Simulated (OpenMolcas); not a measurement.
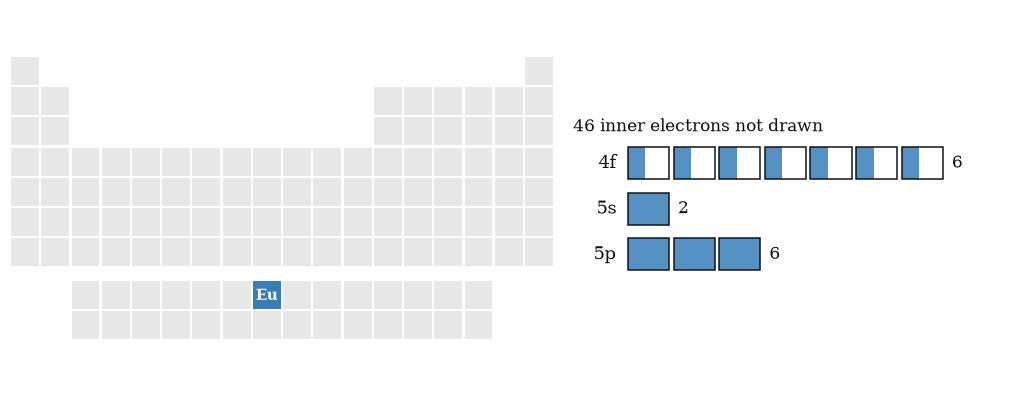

Left, the place of europium in the periodic table; right, the outer shells of the leading configuration of the lowest level: a box for each of the 2l + 1 orbitals, shaded by the share of the shell that is filled, with the electron count at the right.

# Multiconfigurational calculation: Eu³⁺ (part 1 of 2)

Eu³⁺, among 6 point charges of −0.5 e at 2.52 Å, trigonal prism (D3h), axial distortion 0.94, whose field is part of the energies. Computed at this level: state-averaged CASSCF, active space 6 electrons in the shell 4f, basis ANO-RCC-VTZP, DKH2 scalar Hamiltonian, spin-orbit coupling by RASSI with atomic mean-field integrals (OpenMolcas).

## Output (extracts)
```
--- SEWARD ---
Basis set label: EU.ANO-RCC...8S7P5D3F2G1H.

      Electronic valence basis set:
      ------------------
      Associated Effective Charge  63.000000 au
      Associated Actual Charge     63.000000 au
      Nuclear Model: Point charge

      Shell  nPrim  nBasis  Cartesian Spherical Contaminant
         s      25       8        X
         p      22       7        X
         d      15       5                 X
         f      11       3                 X
         g       4       2                 X
         h       2       1                 X
                  Relativistic Douglas-Kroll-Hess integrals:
                    - DKH order of Hamiltonian: 2
                    - DKH order of Properties : 0
                  Atomic mean-field integrals
--- RASSCF ---
Wave function specifications:
      -----------------------------

      Number of closed shell electrons          54
      Number of electrons in active shells       6
      Max number of holes in RAS1 space          0
      Max nr of electrons in RAS3 space          0
      Number of inactive orbitals               27
      Number of active orbitals                  7
      Number of secondary orbitals              70
      Spin quantum number                      3.0
      State symmetry                             1
Orbital specifications:
      -----------------------

      Symmetry species                           1
                                                 a
      Frozen orbitals                            0
      Inactive orbitals                         27
      Active orbitals                            7
      RAS1 orbitals                              0
      RAS2 orbitals                              7
      RAS3 orbitals                              0
      Secondary orbitals                        70
      Deleted orbitals                           0
      Number of basis functions                104
      Number of CSFs                             7
      Number of root(s) required                 7
      Iter CI   SX   CI       RASSCF       Energy    max ROT     max BLB   max BLB  Level Ln srch  Step   QN
          iter iter root      energy       change     param      element    value   shift minimum  type update
 Nr of preliminary CI iterations:   1
      Total energies have been shifted. Add               -10000.00 au
        1   1   11    0  -835.25689713    0.00E+00  -8.44E-02   27  43 1 -3.01E-01*  0.00   0.00    SX    NO
        2   1   12    0  -835.35188319   -9.50E-02*  6.88E-02   24  37 1  1.78E-01*  0.41   0.00    SX    NO
        3   1   11    0  -835.39101247   -3.91E-02*  5.00E-02   18  46 1 -1.25E-01*  0.09   0.00    SX    NO
        4   1   12    0  -835.40120417   -1.02E-02*  4.26E-02   24  37 1  9.66E-02*  0.33   0.00    SX    NO
        5   1   11    0  -835.41088906   -9.68E-03*  1.65E-02   16  41 1  7.31E-02*  0.14   0.57    LS   YES
        6   1   10    0  -835.42328204   -1.24E-02*  1.37E-03   16  41 1  8.86E-03*  0.21   1.10    QN   YES
        7   1    8    0  -835.42339043   -1.08E-04*  5.91E-05   23  56 1  2.79E-04*  0.22   1.02    QN   YES
        8   1    7    0  -835.42339059   -1.64E-07* -3.01E-05   26  47 1 -7.87E-05   0.22   1.12    QN   YES
        9   1    6    0  -835.42339061   -1.10E-08*  1.09E-05   25  51 1  2.29E-05   0.22   1.16    QN   YES
       10   1    5    0  -835.42339061   -9.55E-10   5.26E-06   27  40 1 -4.53E-06   0.22   1.03    QN   YES
      Convergence after 10 iterations
       11   1    5    0  -835.42339061   -7.82E-11   5.26E-06   27  40 1 -1.37E-06   0.22   1.03    QN   YES
      Natural orbitals and occupation numbers for root  1
      sym 1:   1.000000   1.000000   1.000000  -0.000000   1.000000   1.000000   1.000000
      Natural orbitals and occupation numbers for root  2
      sym 1:   1.000000   1.000000   0.000000   1.000000   1.000000   1.000000   1.000000
      Natural orbitals and occupation numbers for root  3
      sym 1:   1.000000   1.000000   1.000000   0.000000   1.000000   1.000000   1.000000
::    RASSCF root number  1 Total energy: -10835.42421753
::    RASSCF root number  2 Total energy: -10835.42412354
::    RASSCF root number  3 Total energy: -10835.42412354
::    RASSCF root number  4 Total energy: -10835.42357370
::    RASSCF root number  5 Total energy: -10835.42357370
::    RASSCF root number  6 Total energy: -10835.42207046
::    RASSCF root number  7 Total energy: -10835.42205177
--- RASSCF ---
Wave function specifications:
      -----------------------------

      Number of closed shell electrons          54
      Number of electrons in active shells       6
      Max number of holes in RAS1 space          0
      Max nr of electrons in RAS3 space          0
      Number of inactive orbitals               27
      Number of active orbitals                  7
      Number of secondary orbitals              70
      Spin quantum number                      2.0
      State symmetry                             1
Orbital specifications:
      -----------------------

      Symmetry species                           1
                                                 a
      Frozen orbitals                            0
      Inactive orbitals                         27
      Active orbitals                            7
      RAS1 orbitals                              0
      RAS2 orbitals                              7
      RAS3 orbitals                              0
      Secondary orbitals                        70
      Deleted orbitals                           0
      Number of basis functions                104
      Number of CSFs                           140
      Number of root(s) required               140
      Iter CI   SX   CI       RASSCF       Energy    max ROT     max BLB   max BLB  Level Ln srch  Step   QN
          iter iter root      energy       change     param      element    value   shift minimum  type update
 Nr of preliminary CI iterations:   1
        1   1    0    0-10835.20048738    0.00E+00   0.00E+00   28  62 1 -1.79E-02*  0.00   0.00    SX    NO
      Natural orbitals and occupation numbers for root  1
      sym 1:   0.952980   0.818869   0.818869   0.820121   0.816274   0.820121   0.952766
      Natural orbitals and occupation numbers for root  2
      sym 1:   0.909572   0.883950   0.768811   0.785217   0.819707   0.924786   0.907957
      Natural orbitals and occupation numbers for root  3
      sym 1:   0.924988   0.883952   0.819939   0.785217   0.768686   0.907955   0.909264
::    RASSCF root number  1 Total energy: -10835.31331050
::    RASSCF root number  2 Total energy: -10835.31312293
::    RASSCF root number  3 Total energy: -10835.31312293
::    RASSCF root number  4 Total energy: -10835.31278226
::    RASSCF root number  5 Total energy: -10835.31278226
::    RASSCF root number  6 Total energy: -10835.29745339
::    RASSCF root number  7 Total energy: -10835.29745339
::    RASSCF root number  8 Total energy: -10835.29718849
::    RASSCF root number  9 Total energy: -10835.29717116
::    RASSCF root number 10 Total energy: -10835.29717116
::    RASSCF root number 11 Total energy: -10835.29716319
::    RASSCF root number 12 Total energy: -10835.29716319
::    RASSCF root number 13 Total energy: -10835.29712310
::    RASSCF root number 14 Total energy: -10835.29712310
::    RASSCF root number 15 Total energy: -10835.29706165
::    RASSCF root number 16 Total energy: -10835.29705513
::    RASSCF root number 17 Total energy: -10835.29701583
::    RASSCF root number 18 Total energy: -10835.29701580
::    RASSCF root number 19 Total energy: -10835.29699880
::    RASSCF root number 20 Total energy: -10835.29699880
::    RASSCF root number 21 Total energy: -10835.29697330
::    RASSCF root number 22 Total energy: -10835.29697330
::    RASSCF root number 23 Total energy: -10835.29168035
::    RASSCF root number 24 Total energy: -10835.29165014
::    RASSCF root number 25 Total energy: -10835.29165014
::    RASSCF root number 26 Total energy: -10835.29154347
::    RASSCF root number 27 Total energy: -10835.29154347
::    RASSCF root number 28 Total energy: -10835.29129187
::    RASSCF root number 29 Total energy: -10835.29128666
::    RASSCF root number 30 Total energy: -10835.29070413
--- RASSCF ---
Wave function specifications:
      -----------------------------

      Number of closed shell electrons          54
      Number of electrons in active shells       6
      Max number of holes in RAS1 space          0
      Max nr of electrons in RAS3 space          0
      Number of inactive orbitals               27
      Number of active orbitals                  7
      Number of secondary orbitals              70
      Spin quantum number                      1.0
      State symmetry                             1
Orbital specifications:
      -----------------------

      Symmetry species                           1
                                                 a
      Frozen orbitals                            0
      Inactive orbitals                         27
      Active orbitals                            7
      RAS1 orbitals                              0
      RAS2 orbitals                              7
      RAS3 orbitals                              0
      Secondary orbitals                        70
      Deleted orbitals                           0
      Number of basis functions                104
      Number of CSFs                           588
      Number of root(s) required               162
      Iter CI   SX   CI       RASSCF       Energy    max ROT     max BLB   max BLB  Level Ln srch  Step   QN
          iter iter root      energy       change     param      element    value   shift minimum  type update
 Nr of preliminary CI iterations:   1
        1   1    0    0-10835.19297950    0.00E+00   0.00E+00   28  62 1 -1.97E-02*  0.00   0.00    SX    NO
      Natural orbitals and occupation numbers for root  1
      sym 1:   0.872541   0.856842   0.848040   0.847103   0.848040   0.856842   0.870593
      Natural orbitals and occupation numbers for root  2
      sym 1:   0.863874   0.855530   0.856897   0.852460   0.848945   0.860889   0.861406
      Natural orbitals and occupation numbers for root  3
      sym 1:   0.863573   0.852455   0.848996   0.855538   0.861914   0.856637   0.860886
::    RASSCF root number  1 Total energy: -10835.21980891
::    RASSCF root number  2 Total energy: -10835.21980640
::    RASSCF root number  3 Total energy: -10835.21980640
::    RASSCF root number  4 Total energy: -10835.21510390
::    RASSCF root number  5 Total energy: -10835.21510390
::    RASSCF root number  6 Total energy: -10835.21490735
::    RASSCF root number  7 Total energy: -10835.21490735
::    RASSCF root number  8 Total energy: -10835.21473619
::    RASSCF root number  9 Total energy: -10835.21473619
::    RASSCF root number 10 Total energy: -10835.21457681
::    RASSCF root number 11 Total energy: -10835.21457681
::    RASSCF root number 12 Total energy: -10835.21442506
::    RASSCF root number 13 Total energy: -10835.21442506
::    RASSCF root number 14 Total energy: -10835.21428139
::    RASSCF root number 15 Total energy: -10835.21428128
::    RASSCF root number 16 Total energy: -10835.21414856
::    RASSCF root number 17 Total energy: -10835.21414856
::    RASSCF root number 18 Total energy: -10835.21403103
::    RASSCF root number 19 Total energy: -10835.21403103
::    RASSCF root number 20 Total energy: -10835.21393885
::    RASSCF root number 21 Total energy: -10835.21392734
::    RASSCF root number 22 Total energy: -10835.21385946
::    RASSCF root number 23 Total energy: -10835.21385946
::    RASSCF root number 24 Total energy: -10835.21381397
::    RASSCF root number 25 Total energy: -10835.21381397
::    RASSCF root number 26 Total energy: -10835.21379853
::    RASSCF root number 27 Total energy: -10835.21021021
::    RASSCF root number 28 Total energy: -10835.21021021
::    RASSCF root number 29 Total energy: -10835.21003191
::    RASSCF root number 30 Total energy: -10835.21003191
```

(Continued in part 2.) Outcome of the run: converged.

Run time: the OpenMolcas run behind this took 1.8 min of wall time on one thread (processor not recorded).
